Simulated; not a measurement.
# Ru on the Mg site in MgB₂C₂: how the atoms around it move

Ru on the Mg site in MgB₂C₂, a crystal with space group Pnnm: charge state +1, in a supercell of 60 atoms whose total spin moment was set to 5 μB. The atoms were relaxed with PBEsol.

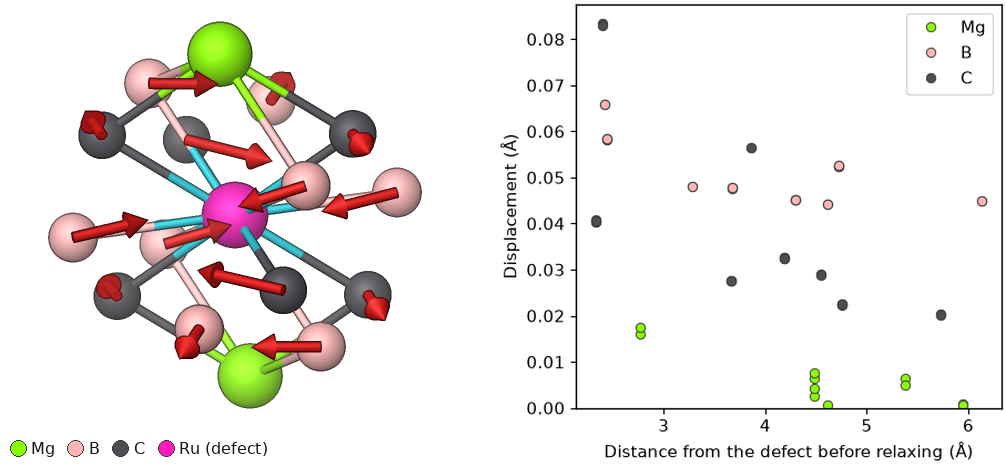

Left: the surroundings of the defect before relaxing, with arrows 18 times as long as the displacements. Right: how far each other atom moves.

The nearest neighbours of the Ru atom are six C and six B. Their distance from it shrinks from 2.39 to 2.37 Å on average. The largest displacement of another atom is 0.08 Å; beyond 4.1 Å, half the shortest distance between a defect and its periodic image, no atom moves by more than 0.06 Å.

Cost of the run (relaxation of atoms, PBEsol, spin-polarised, Mg11B24RuC24, 60 atoms, charge +1, k-mesh 1×1×1, cutoff 420 eV): 46 s of wall time on 4 threads of Arm Neoverse V2, shared host.
